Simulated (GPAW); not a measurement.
Consider Ca2NF (R-3m).

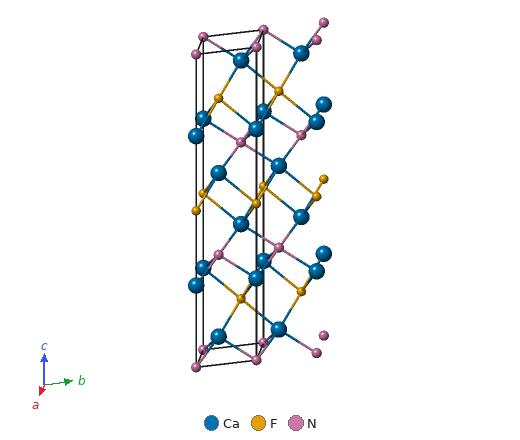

The structure (calcium blue, fluorine orange, nitrogen pink). Bonds to atoms that aren't drawn are left out. 1×2×1 conventional cells are drawn. Some periodic images of atoms are drawn too.

```xyz
4
Lattice="1.7717 1.0229 5.8215 -1.7717 1.0229 5.8215 0.0000 -2.0458 5.8215" Properties=species:S:1:pos:R:3 pbc="T T T"
Ca    0.0000    0.0000   12.8993
Ca    0.0000    0.0000    4.5653
F     0.0000    0.0000    8.7323
N     0.0000    0.0000    0.0000
```

Absorber: atom 4, with 6 Ca at 2.40 Å (octahedral, site symmetry -3m). Method: GPAW, LDA, full core hole (charged cell), 12-atom cell with 6.1 Å between holes, 4×4×4 k points, dipole transitions, Gaussian full width 0.9 eV up to 4 eV, rising linearly to 3.5 eV at 25 eV.

Predict the near-edge structure at the N K edge.

Main maxima up to 24 eV above the zero (height): 3.9 eV (2.49), 5.8 eV (2.41), 9.7 eV (1.05), 12.9 eV (0.93) and 22.3 eV (1.39). A K edge sees empty p states on the absorber. The total-energy difference plus the lowest empty eigenvalue puts the zero at 399.85 eV. One term is added: -7.76 eV, since the hole is spin-paired here and a spin-polarised one costs that much less in the free atom (computed apart). The photon energy is then 392.09 eV. The functional and the charged cell's background leave an error in such absolute values: in the free atom LDA prices this hole 3.5 eV below PBE (computed apart), and PBE is itself good to a few eV.

The N K spectrum (energy from the lowest empty level; intensity scaled to a mean of 1 over the first 20 eV; polarised curves are means over the symmetry-equivalent atoms):

| E (eV) | isotropic | ε ⊥ c | ε ∥ c |
| --- | --- | --- | --- |
| -2.0 | 0.00 | 0.00 | 0.00 |
| -0.5 | 0.00 | 0.00 | 0.00 |
| 1.0 | 0.25 | 0.22 | 0.30 |
| 2.5 | 1.51 | 1.10 | 2.34 |
| 4.0 | 2.46 | 2.67 | 2.05 |
| 5.5 | 2.28 | 2.52 | 1.79 |
| 7.0 | 0.97 | 0.85 | 1.21 |
| 8.5 | 0.82 | 0.75 | 0.96 |
| 10.0 | 1.03 | 1.12 | 0.86 |
| 11.5 | 0.86 | 1.09 | 0.40 |
| 13.0 | 0.93 | 1.00 | 0.78 |
| 14.5 | 0.63 | 0.53 | 0.84 |
| 16.0 | 0.48 | 0.41 | 0.64 |
| 17.5 | 0.44 | 0.42 | 0.49 |
| 19.0 | 0.64 | 0.64 | 0.65 |
| 20.5 | 1.06 | 0.93 | 1.31 |
| 22.0 | 1.38 | 1.22 | 1.70 |
| 23.5 | 1.24 | 1.31 | 1.11 |
| 25.0 | 0.79 | 0.91 | 0.57 |
| 26.5 | 0.53 | 0.57 | 0.45 |
| 28.0 | 0.62 | 0.64 | 0.59 |

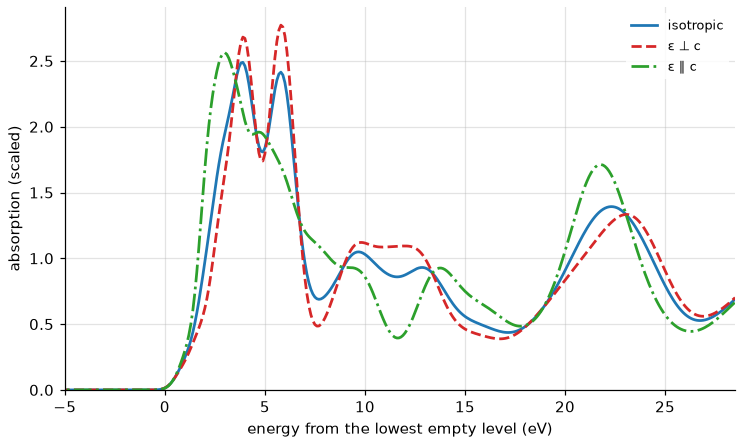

The N K edge.

The holes are only 6.1 Å apart, so the shape is probably not converged with cell size; no larger cell was run here. The mesh is coarse (0.31 Å⁻¹ between points), so small maxima may be mesh ripples. Lifetime broadening is put in by hand, and intensities beyond about 20 eV depend on it and on the partial waves. The structure is a computed Materials Project entry and may be a hypothetical form.

What the underlying runs cost (GPAW, LDA, Ca2NF, cutoff 500 eV), all on 4 MPI ranks of Intel Xeon Platinum 8488C (Sapphire Rapids), shared host:

| run | atoms | k-mesh | spectrum's k-mesh | empty bands | core hole | wall time |
| --- | --- | --- | --- | --- | --- | --- |
| SCF | 4 | 8×8×8 | – | – | – | 30 s |
| core-level spectrum | 12 | 3×3×3 | 4×4×4 | 116 | FCH | 86 s |

[Banner, clock and machine lines of the logs are left out without a mark of their own.]

[Logs are printed without paths, hosts, clocks, repeated set-up lines and the standing remarks that a program may print on its own settings, such as how far it seeks lower states.]

[Hosts, paths, dates, database ids (printed as entryN), source tags and the programs' standing remarks are cut or masked in the printed files.]

[Lists of maxima count a maximum above −3 eV only where it reaches 4 % of the highest in the window and stands out from its surroundings by 2 % of it (1.5 % where it reaches 55 %); shoulders and weaker maxima are passed over, and of the rest the first, up to two pre-edge ones and the few strongest are named.]
